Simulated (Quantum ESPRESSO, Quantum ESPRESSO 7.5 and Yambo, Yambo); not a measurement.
**A GW chain in Yambo: AgBr (Fm-3m)**

How does a plane-wave GW calculation on AgBr (Fm-3m) run from the first input to the gap?

Calculated with Quantum ESPRESSO 7.5 and Yambo 5.3.0; PBE and many-body steps on it, plane waves.

The database entry behind the starting cell differs from later determinations by our own check (about 0.6 % short of the room-temperature cell), so it need not match the best structure at ambient conditions.

### 1. Set-up

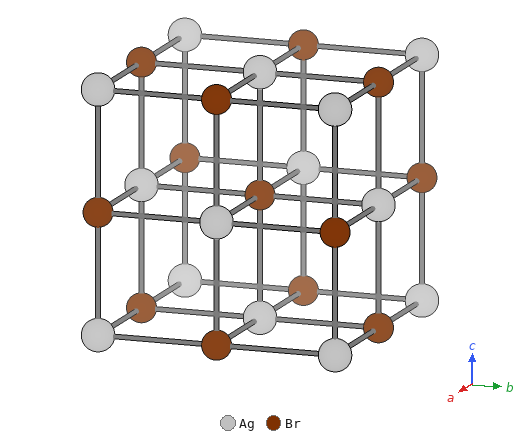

Start, viewed slightly off an axis; silver light grey, bromine brown. This picture shows the conventional cell, with its axes. Some periodic images of atoms are drawn too.

The cell and positions come from the Crystallography Open Database and are kept as given unless a step says otherwise.

### 2. Ground state

This step: Quantum ESPRESSO 7.5; DFT, PBE, plane waves, norm-conserving pseudopotentials.

The ground-state density comes first.

pw.in reads:

```
&control
  calculation = 'scf'
  prefix = 'x'
  outdir = 'o'
  pseudo_dir = 'pseudo'
/
&system
  ibrav = 0
  nat = 2
  ntyp = 2
  ecutwfc = 74.0
  nbnd = 18
  force_symmorphic = .true.
/
&electrons
  conv_thr = 1e-10
  electron_maxstep = 80
  mixing_beta = 0.5
/
ATOMIC_SPECIES
  Ag 107.87 Ag.upf
  Br 79.904 Br.upf
CELL_PARAMETERS angstrom
  -0.0000000000 2.8701500000 2.8701500000
  2.8701500000 0.0000000000 2.8701500000
  2.8701500000 2.8701500000 0.0000000000
ATOMIC_POSITIONS crystal
  Ag 0.0000000000 0.0000000000 0.0000000000
  Br 0.5000000000 0.5000000000 0.5000000000
K_POINTS automatic
  6 6 6 0 0 0
```

Launch:

```bash
$ OMP_NUM_THREADS=1 mpirun -n 4 pw.x -nk 4 -in pw.in > pw.out
```

What it wrote:

```text
Program PWSCF v.7.5 starts

     This program is part of the open-source Quantum ESPRESSO suite
     for quantum simulation of materials; please cite
         "P. Giannozzi et al., J. Phys.:Condens. Matter 21 395502 (2009);
         "P. Giannozzi et al., J. Phys.:Condens. Matter 29 465901 (2017);
         "P. Giannozzi et al., J. Chem. Phys. 152 154105 (2020);
     in publications or presentations arising from this work. More details at
     Message from routine setup:
     using ibrav=0 with symmetry is DISCOURAGED, use correct ibrav instead

     G-vector sticks info

     bravais-lattice index     =            0
     lattice parameter (alat)  =       7.6704  a.u.
     unit-cell volume          =     319.1100 (a.u.)^3
     number of atoms/cell      =            2
     number of atomic types    =            2
     number of electrons       =        26.00
     number of Kohn-Sham states=           18
     kinetic-energy cutoff     =      74.0000  Ry
     charge density cutoff     =     296.0000  Ry
     scf convergence threshold =      1.0E-10
     mixing beta               =       0.5000
     number of iterations used =            8  plain     mixing
     Exchange-correlation= PBE
                           (   1   4   3   4   0   0   0)

     celldm(1)=   7.670408  celldm(2)=   0.000000  celldm(3)=   0.000000
     celldm(4)=   0.000000  celldm(5)=   0.000000  celldm(6)=   0.000000

     crystal axes: (cart. coord. in units of alat)
               a(1) = (  -0.000000   0.707107   0.707107 )
               a(2) = (   0.707107   0.000000   0.707107 )
               a(3) = (   0.707107   0.707107   0.000000 )

     reciprocal axes: (cart. coord. in units 2 pi/alat)
               b(1) = ( -0.707107  0.707107  0.707107 )
               b(2) = (  0.707107 -0.707107  0.707107 )
               b(3) = (  0.707107  0.707107 -0.707107 )
     Pseudo is Norm-conserving + core correction, Zval = 19.0
     Generated using ONCVPSP code by D. R. Hamann
     Using radial grid of 1538 points,  6 beta functions with:
     Pseudo is Norm-conserving + core correction, Zval =  7.0
     Generated using ONCVPSP code by D. R. Hamann
     Using radial grid of 1098 points,  6 beta functions with:
     Ag               19.00   107.87000     Ag( 1.00)
     Br                7.00    79.90400     Br( 1.00)

     48 Sym. Ops., with inversion, found

   Cartesian axes

     site n.     atom                  positions (alat units)
         1        Ag     tau(   1) = (   0.0000000   0.0000000   0.0000000  )
         2        Br     tau(   2) = (   0.7071068   0.7071068   0.7071068  )

     number of k points=    16
                       cart. coord. in units 2pi/alat
        k(    1) = (   0.0000000   0.0000000   0.0000000), wk =   0.0092593
        k(    2) = (   0.1178511   0.1178511  -0.1178511), wk =   0.0740741
        k(    3) = (   0.2357023   0.2357023  -0.2357023), wk =   0.0740741
        k(    4) = (  -0.3535534  -0.3535534   0.3535534), wk =   0.0370370
        k(    5) = (   0.2357023   0.0000000  -0.0000000), wk =   0.0555556
        k(    6) = (   0.3535534   0.1178511  -0.1178511), wk =   0.2222222
        k(    7) = (  -0.2357023  -0.4714045   0.4714045), wk =   0.2222222
        k(    8) = (  -0.1178511  -0.3535534   0.3535534), wk =   0.2222222
        k(    9) = (   0.0000000  -0.2357023   0.2357023), wk =   0.1111111
        k(   10) = (   0.4714045   0.0000000  -0.0000000), wk =   0.0555556
     [... 4 further rows ...]
        k(   15) = (  -0.1178511  -0.3535534   0.5892557), wk =   0.2222222
        k(   16) = (  -0.7071068   0.2357023   0.0000000), wk =   0.1111111

     Dense  grid:    27317 G-vectors     FFT dimensions: (  45,  45,  45)

     Initial potential from superposition of free atoms

     starting charge      25.9995, renormalised to      26.0000
     Starting wfcs are   14 randomized atomic wfcs +    4 random wfcs

     per-process dynamical memory:    26.6 Mb

     Self-consistent Calculation

     iteration #  1     ecut=    74.00 Ry     beta= 0.50

     Threshold (ethr) on eigenvalues was too large:
     Diagonalizing with lowered threshold

     total energy              =    -341.54064584 Ry
     estimated scf accuracy    <       0.02648579 Ry

     iteration #  2     ecut=    74.00 Ry     beta= 0.50

     total energy              =    -341.54794794 Ry
     estimated scf accuracy    <       0.00482924 Ry

     iteration #  3     ecut=    74.00 Ry     beta= 0.50

     total energy              =    -341.54882055 Ry
     estimated scf accuracy    <       0.00029824 Ry

     iteration #  4     ecut=    74.00 Ry     beta= 0.50

     total energy              =    -341.54884427 Ry
     estimated scf accuracy    <       0.00002693 Ry

     iteration #  5     ecut=    74.00 Ry     beta= 0.50

     total energy              =    -341.54884675 Ry
     estimated scf accuracy    <       0.00000096 Ry

     iteration #  6     ecut=    74.00 Ry     beta= 0.50

     total energy              =    -341.54884690 Ry
     estimated scf accuracy    <       0.00000004 Ry

     iteration #  7     ecut=    74.00 Ry     beta= 0.50

     total energy              =    -341.54884691 Ry
     estimated scf accuracy    <       0.00000001 Ry

     iteration #  8     ecut=    74.00 Ry     beta= 0.50

     End of self-consistent calculation

          k = 0.0000 0.0000 0.0000 (  3479 PWs)   bands (ev):

   -81.9018 -45.4232 -45.4232 -45.4232  -6.8390   5.4479   5.4479   5.4479
     5.4486   5.4486   6.3128   6.3128   6.3128   8.9169  18.1717  18.1717
    18.1717  19.4245

          k = 0.1179 0.1179-0.1179 (  3443 PWs)   bands (ev):

   -81.9016 -45.4236 -45.4232 -45.4232  -6.7342   4.7831   4.8658   4.8658
     5.5219   5.5219   5.9168   7.0153   7.0153  10.2280  16.3004  17.3998
    17.3998  19.2196

          k = 0.2357 0.2357-0.2357 (  3428 PWs)   bands (ev):

   -81.9016 -45.4244 -45.4233 -45.4233  -6.5099   3.5003   4.2807   4.2807
     5.6752   5.6752   6.0028   7.8728   7.8728  11.7433  14.9050  15.7126
    15.7126  19.5947

          k =-0.3536-0.3536 0.3536 (  3426 PWs)   bands (ev):

     [... further k-points ...]

     highest occupied, lowest unoccupied level (ev):     8.2447    8.9169

!    total energy              =    -341.54884692 Ry
     estimated scf accuracy    <          4.4E-11 Ry

     The total energy is the sum of the following terms:
     one-electron contribution =    -189.21727305 Ry
     hartree contribution      =     104.42304273 Ry
     xc contribution           =     -56.74139494 Ry
     ewald contribution        =    -200.01322165 Ry

     convergence has been achieved in   8 iterations

     XML data file, charge density, pseudopotentials, collected wavefunctions

=------------------------------------------------------------------------------=
   JOB DONE.
=------------------------------------------------------------------------------=
```

Run time: 5.4 s. Hardware: 4 MPI ranks of Arm Neoverse V1, shared host; peak memory 0.26 GiB.

Numbers from this step:

```
total energy               : -4647.0088 eV
gap                        : 0.6722 eV
k of the valence top       : 0, 0, -0.5
k of the conduction bottom : 0, 0, 0
least direct gap           : 2.604 eV
```

The gap is indirect, with the least direct gap 1.93 eV higher.

### 3. Bands along the symmetry lines

The cheap functional maps the bands first; the places of the edges decide which points the dearer methods must see.

pw.in reads:

```
&control
  calculation = 'bands'
  prefix = 'x'
  outdir = 'o'
  pseudo_dir = 'pseudo'
/
&system
  ibrav = 0
  nat = 2
  ntyp = 2
  ecutwfc = 74.0
  nbnd = 19
  force_symmorphic = .true.
/
&electrons
  conv_thr = 1e-9
  electron_maxstep = 80
  diago_full_acc = .true.
  diago_thr_init = 5e-6
/
ATOMIC_SPECIES
  Ag 107.87 Ag.upf
  Br 79.904 Br.upf
CELL_PARAMETERS angstrom
  -0.0000000000 2.8701500000 2.8701500000
  2.8701500000 0.0000000000 2.8701500000
  2.8701500000 2.8701500000 0.0000000000
ATOMIC_POSITIONS crystal
  Ag 0.0000000000 0.0000000000 0.0000000000
  Br 0.5000000000 0.5000000000 0.5000000000
K_POINTS crystal
  50
  0.00000000 0.00000000 0.00000000 1
  0.06250000 0.00000000 0.06250000 1
  0.12500000 0.00000000 0.12500000 1
  0.18750000 0.00000000 0.18750000 1
  0.25000000 0.00000000 0.25000000 1
  0.31250000 0.00000000 0.31250000 1
  0.37500000 0.00000000 0.37500000 1
  0.43750000 0.00000000 0.43750000 1
  0.50000000 0.00000000 0.50000000 1
  0.51562500 0.03125000 0.51562500 1
  0.53125000 0.06250000 0.53125000 1
  0.54687500 0.09375000 0.54687500 1
  0.56250000 0.12500000 0.56250000 1
  0.57812500 0.15625000 0.57812500 1
  0.59375000 0.18750000 0.59375000 1
  0.60937500 0.21875000 0.60937500 1
  0.62500000 0.25000000 0.62500000 1
  0.37500000 0.37500000 0.75000000 1
  0.32812500 0.32812500 0.65625000 1
  0.28125000 0.28125000 0.56250000 1
  0.23437500 0.23437500 0.46875000 1
  0.18750000 0.18750000 0.37500000 1
  0.14062500 0.14062500 0.28125000 1
  0.09375000 0.09375000 0.18750000 1
  0.04687500 0.04687500 0.09375000 1
  0.00000000 0.00000000 0.00000000 1
  0.06250000 0.06250000 0.06250000 1
  0.12500000 0.12500000 0.12500000 1
  0.18750000 0.18750000 0.18750000 1
  0.25000000 0.25000000 0.25000000 1
  0.31250000 0.31250000 0.31250000 1
  0.37500000 0.37500000 0.37500000 1
  0.43750000 0.43750000 0.43750000 1
  0.50000000 0.50000000 0.50000000 1
  0.50000000 0.46875000 0.53125000 1
  0.50000000 0.43750000 0.56250000 1
  0.50000000 0.40625000 0.59375000 1
  0.50000000 0.37500000 0.62500000 1
  0.50000000 0.34375000 0.65625000 1
  0.50000000 0.31250000 0.68750000 1
  0.50000000 0.28125000 0.71875000 1
  0.50000000 0.25000000 0.75000000 1
  0.50000000 0.21875000 0.71875000 1
  0.50000000 0.18750000 0.68750000 1
  0.50000000 0.15625000 0.65625000 1
  0.50000000 0.12500000 0.62500000 1
  0.50000000 0.09375000 0.59375000 1
  0.50000000 0.06250000 0.56250000 1
  0.50000000 0.03125000 0.53125000 1
  0.50000000 0.00000000 0.50000000 1
```

What it wrote:

```text
[banner, memory and clock lines left out]
Program PWSCF v.7.5 starts

     Atomic positions and unit cell read from directory:
     o/x.save/

     Message from routine setup:
     using ibrav=0 with symmetry is DISCOURAGED, use correct ibrav instead

     G-vector sticks info

     bravais-lattice index     =            0
     lattice parameter (alat)  =       7.6704  a.u.
     unit-cell volume          =     319.1100 (a.u.)^3
     number of atoms/cell      =            2
     number of atomic types    =            2
     number of electrons       =        26.00
     number of Kohn-Sham states=           19
     kinetic-energy cutoff     =      74.0000  Ry
     charge density cutoff     =     296.0000  Ry
     Exchange-correlation= PBE
                           (   1   4   3   4   0   0   0)

     celldm(1)=   7.670408  celldm(2)=   0.000000  celldm(3)=   0.000000
     celldm(4)=   0.000000  celldm(5)=   0.000000  celldm(6)=   0.000000

     crystal axes: (cart. coord. in units of alat)
               a(1) = (  -0.000000   0.707107   0.707107 )
               a(2) = (   0.707107   0.000000   0.707107 )
               a(3) = (   0.707107   0.707107   0.000000 )

     reciprocal axes: (cart. coord. in units 2 pi/alat)
               b(1) = ( -0.707107  0.707107  0.707107 )
               b(2) = (  0.707107 -0.707107  0.707107 )
               b(3) = (  0.707107  0.707107 -0.707107 )
     Pseudo is Norm-conserving + core correction, Zval = 19.0
     Generated using ONCVPSP code by D. R. Hamann
     Using radial grid of 1538 points,  6 beta functions with:
     Pseudo is Norm-conserving + core correction, Zval =  7.0
     Generated using ONCVPSP code by D. R. Hamann
     Using radial grid of 1098 points,  6 beta functions with:
     Ag               19.00   107.87000     Ag( 1.00)
     Br                7.00    79.90400     Br( 1.00)

     48 Sym. Ops., with inversion, found

   Cartesian axes

     site n.     atom                  positions (alat units)
         1        Ag     tau(   1) = (   0.0000000   0.0000000   0.0000000  )
         2        Br     tau(   2) = (   0.7071068   0.7071068   0.7071068  )

     number of k points=    50
                       cart. coord. in units 2pi/alat
        k(    1) = (   0.0000000   0.0000000   0.0000000), wk =   0.0400000
        k(    2) = (   0.0000000   0.0883883   0.0000000), wk =   0.0400000
        k(    3) = (   0.0000000   0.1767767   0.0000000), wk =   0.0400000
[...]
[... 38 further rows ...]
        k(   49) = (   0.0441942   0.7071068   0.0000000), wk =   0.0400000
        k(   50) = (   0.0000000   0.7071068   0.0000000), wk =   0.0400000

     Dense  grid:    27317 G-vectors     FFT dimensions: (  45,  45,  45)

     The potential is recalculated from file :
     o/x.save/charge-density

     Starting wfcs are   14 randomized atomic wfcs +    5 random wfcs

     Band Structure Calculation

     End of band structure calculation

          k = 0.0000 0.0000 0.0000 (  3479 PWs)   bands (ev):

   -81.9017 -45.4231 -45.4231 -45.4231  -6.8390   5.4480   5.4480   5.4480
     5.4486   5.4487   6.3128   6.3128   6.3128   8.9169  18.1717  18.1717
    18.1717  19.4246  20.0535

          k = 0.0000 0.0884 0.0000 (  3447 PWs)   bands (ev):

   -81.9015 -45.4231 -45.4231 -45.4231  -6.8182   5.1391   5.4094   5.4094
[...]
17.9992  18.7386  20.0091

          k = 0.0000 0.1768 0.0000 (  3447 PWs)   bands (ev):

[...]
17.7369  17.7369  21.0950

          k =-0.0000 0.2652 0.0000 (  3447 PWs)   bands (ev):

[...]
k = 0.0000 0.4419-0.0000 (  3435 PWs)   bands (ev):

[...]
k =-0.0000 0.5303 0.0000 (  3427 PWs)   bands (ev):

[...]
k = 0.0000 0.6187-0.0000 (  3418 PWs)   bands (ev):

[...]
k = 0.4640 0.4640-0.0000 (  3448 PWs)   bands (ev):

[...]
k = 0.3315 0.3315-0.0000 (  3431 PWs)   bands (ev):

[...]
k = 0.3094 0.7071-0.0000 (  3406 PWs)   bands (ev):

[...]
k = 0.2210 0.7071-0.0000 (  3402 PWs)   bands (ev):

[...]
k = 0.1768 0.7071-0.0000 (  3410 PWs)   bands (ev):

[...]
k = 0.0442 0.7071 0.0000 (  3410 PWs)   bands (ev):

[...]
19.1274  19.3388  23.1095

          k = 0.0000 0.7071 0.0000 (  3378 PWs)   bands (ev):

   -81.9012 -45.4245 -45.4237 -45.4237  -6.3611   3.9649   5.1748   5.4083
     5.4083   5.6096   5.8590   5.8590   5.9605   9.8474  15.3052  17.3135
    19.3004  19.3004  23.1918

     XML data file, pseudopotentials, collected wavefunctions
```

Run time: 5 s. Hardware: 4 MPI ranks; peak memory 0.21 GiB.

This step gave:

| Quantity | Value |
| --- | --- |
| gap | 0.6721 eV |
| k of the valence top | 0.5, 0.5, 0.5 |
| k of the conduction bottom | 0, 0, 0 |
| least direct gap | 2.604 eV |

The gap is 0.672 eV, as in the run before at this level.

The electronic bands at the labelled points (eV, zero at the top of the highest filled band):

```csv
point,band 10,band 11,band 12,band 13,band 14,band 15,band 16,band 17
Γ,-2.80,-1.93,-1.93,-1.93,0.67,9.93,9.93,9.93
X,-2.64,-2.39,-2.39,-2.28,1.60,7.06,9.07,11.06
U,-2.44,-2.22,-2.02,-1.21,2.97,6.84,8.24,9.19
jump to K,-2.44,-2.22,-2.02,-1.21,2.97,6.84,8.24,9.19
Γ,-2.80,-1.93,-1.93,-1.93,0.67,9.93,9.93,9.93
L,-2.49,-2.15,0.00,0.00,3.74,6.59,6.77,6.77
W,-2.37,-2.29,-2.29,-1.53,3.79,7.15,7.68,7.68
X,-2.64,-2.39,-2.39,-2.28,1.60,7.06,9.07,11.06
```

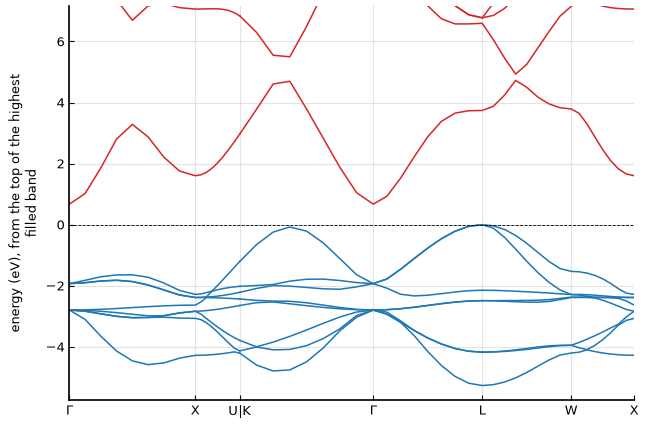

Electronic bands along the path; lines of filled and empty bands in two colours.

### 4. Empty states on the mesh, 4×4×4 mesh, 120 bands

The sums over transitions need many empty states on a uniform mesh; this step solves for them.

pw.in reads:

```
&control
  calculation = 'nscf'
  prefix = 'x'
  outdir = 'o'
  pseudo_dir = 'pseudo'
/
&system
  ibrav = 0
  nat = 2
  ntyp = 2
  ecutwfc = 74.0
  nbnd = 120
  force_symmorphic = .true.
/
&electrons
  conv_thr = 1e-9
  electron_maxstep = 80
  diago_full_acc = .true.
  diago_thr_init = 5e-6
/
ATOMIC_SPECIES
  Ag 107.87 Ag.upf
  Br 79.904 Br.upf
CELL_PARAMETERS angstrom
  -0.0000000000 2.8701500000 2.8701500000
  2.8701500000 0.0000000000 2.8701500000
  2.8701500000 2.8701500000 0.0000000000
ATOMIC_POSITIONS crystal
  Ag 0.0000000000 0.0000000000 0.0000000000
  Br 0.5000000000 0.5000000000 0.5000000000
K_POINTS automatic
  4 4 4 0 0 0
```

What it wrote:

```text
[banner, memory and clock lines left out]
Program PWSCF v.7.5 starts

     Atomic positions and unit cell read from directory:
     o/x.save/

     Message from routine setup:
     using ibrav=0 with symmetry is DISCOURAGED, use correct ibrav instead

     G-vector sticks info

     bravais-lattice index     =            0
     lattice parameter (alat)  =       7.6704  a.u.
     unit-cell volume          =     319.1100 (a.u.)^3
     number of atoms/cell      =            2
     number of atomic types    =            2
     number of electrons       =        26.00
     number of Kohn-Sham states=          120
     kinetic-energy cutoff     =      74.0000  Ry
     charge density cutoff     =     296.0000  Ry
     Exchange-correlation= PBE
                           (   1   4   3   4   0   0   0)

     celldm(1)=   7.670408  celldm(2)=   0.000000  celldm(3)=   0.000000
     celldm(4)=   0.000000  celldm(5)=   0.000000  celldm(6)=   0.000000

     crystal axes: (cart. coord. in units of alat)
               a(1) = (  -0.000000   0.707107   0.707107 )
               a(2) = (   0.707107   0.000000   0.707107 )
               a(3) = (   0.707107   0.707107   0.000000 )

     reciprocal axes: (cart. coord. in units 2 pi/alat)
               b(1) = ( -0.707107  0.707107  0.707107 )
               b(2) = (  0.707107 -0.707107  0.707107 )
               b(3) = (  0.707107  0.707107 -0.707107 )
     Pseudo is Norm-conserving + core correction, Zval = 19.0
     Generated using ONCVPSP code by D. R. Hamann
     Using radial grid of 1538 points,  6 beta functions with:
     Pseudo is Norm-conserving + core correction, Zval =  7.0
     Generated using ONCVPSP code by D. R. Hamann
     Using radial grid of 1098 points,  6 beta functions with:
     Ag               19.00   107.87000     Ag( 1.00)
     Br                7.00    79.90400     Br( 1.00)

     48 Sym. Ops., with inversion, found

   Cartesian axes

     site n.     atom                  positions (alat units)
         1        Ag     tau(   1) = (   0.0000000   0.0000000   0.0000000  )
         2        Br     tau(   2) = (   0.7071068   0.7071068   0.7071068  )

     number of k points=     8
                       cart. coord. in units 2pi/alat
        k(    1) = (   0.0000000   0.0000000   0.0000000), wk =   0.0312500
        k(    2) = (   0.1767767   0.1767767  -0.1767767), wk =   0.2500000
        k(    3) = (  -0.3535534  -0.3535534   0.3535534), wk =   0.1250000
[...]
k(    7) = (  -0.7071068   0.0000000   0.0000000), wk =   0.0937500
        k(    8) = (  -0.7071068   0.3535534   0.0000000), wk =   0.1875000

     Dense  grid:    27317 G-vectors     FFT dimensions: (  45,  45,  45)

     The potential is recalculated from file :
     o/x.save/charge-density

     Starting wfcs are   14 randomized atomic wfcs +  106 random wfcs

     Band Structure Calculation

     End of band structure calculation

          k = 0.0000 0.0000 0.0000 (  3479 PWs)   bands (ev):

   -81.9017 -45.4231 -45.4231 -45.4231  -6.8390   5.4480   5.4480   5.4480
     5.4486   5.4486   6.3128   6.3128   6.3128   8.9169  18.1717  18.1717
    18.1717  19.4245  20.0535  20.0535  20.0535  21.2695  21.2695  25.7469
[...]
[... 3 further rows ...]
[...]
k = 0.1768 0.1768-0.1768 (  3428 PWs)   bands (ev):

[...]
[... 3 further rows ...]
[...]
k =-0.3536-0.3536 0.3536 (  3426 PWs)   bands (ev):

[...]
[... 3 further rows ...]
    94.4866  94.4866  94.5023  94.9581  95.1162  95.2257  95.2257  96.6612
    96.6612  96.9350  96.9350  97.7951  97.7951  98.3503  98.8541  99.4041

          k = 0.3536 0.0000 0.0000 (  3479 PWs)   bands (ev):

     [... further k-points ...]

     highest occupied, lowest unoccupied level (ev):     8.2447    8.9169

     XML data file, pseudopotentials, collected wavefunctions
```

Elapsed: 7.9 s, on 4 MPI ranks; peak memory 0.34 GiB.

Numbers from this step:

* gap: 0.6721 eV
* k of the valence top: 0, 0, -0.5
* k of the conduction bottom: 0, 0, 0
* least direct gap: 2.604 eV
* k points computed: 8
* lowest point of the top converged band, above the valence top: 90.1795 eV

On this mesh the gap is 0.672 eV.

(Continued in part 2 of 2.)

[Paths, hosts, dates, memory and timing lines, banners, echoed tables and standing remarks are left out of the program output.]

[Logs are printed without paths, hosts, clocks, repeated set-up lines and the standing remarks that a program may print on its own settings, such as how far it seeks lower states.]

[Runs of the session that timed out or met a known fault of the program may be left out.]

[Hosts, paths, dates, database ids (printed as entryN), source tags and the programs' standing remarks are cut or masked in the printed files.]
